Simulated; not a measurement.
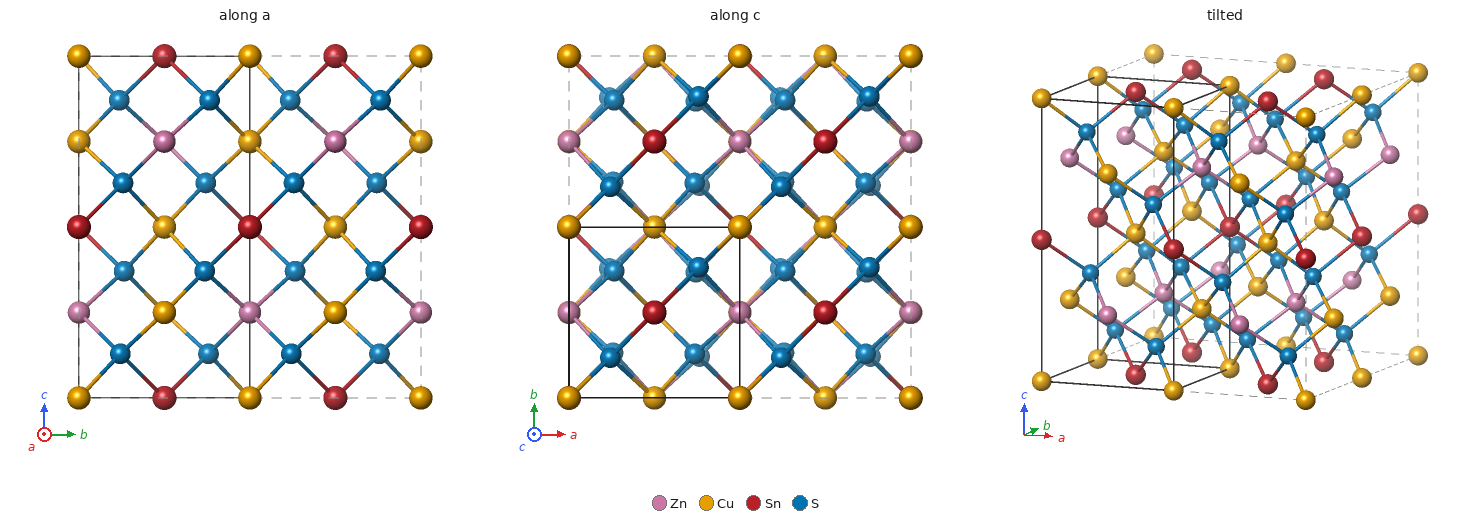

Ball-and-stick drawing of the structure, looking along the a axis, along the c axis and slightly off an axis. The conventional unit cell (solid box) is repeated to 2×2×1 cells. Cell: a = 5.414 Å, b = 5.414 Å, c = 10.822 Å, α = 90.00°, β = 90.00°, γ = 90.00°.

What structure is drawn here?

This is ZnCu2SnS4. The space group is I-4 (No. 82); the lattice is body-centred tetragonal. The cell has 16 atoms, namely 2 Zn, 4 Cu, 2 Sn, 8 S. Around each Zn lie four S in a tetrahedral arrangement at about 2.3 Å. Cu is linked to four S in a tetrahedral arrangement at about 2.3 Å. The Sn atoms are each bonded to four S in a tetrahedral arrangement at about 2.4 Å. The coordination shell of S holds two Cu, one Zn and one Sn in a distorted tetrahedral arrangement (about 2.3 Å to Cu, 2.3 Å to Zn, 2.4 Å to Sn). The bonds build a three-dimensional framework.

The structure was taken from a measured structure from the Crystallography Open Database. Earlier steps of the study may have refined or changed the cell and positions. The program was used for an electronic-structure calculation on it.
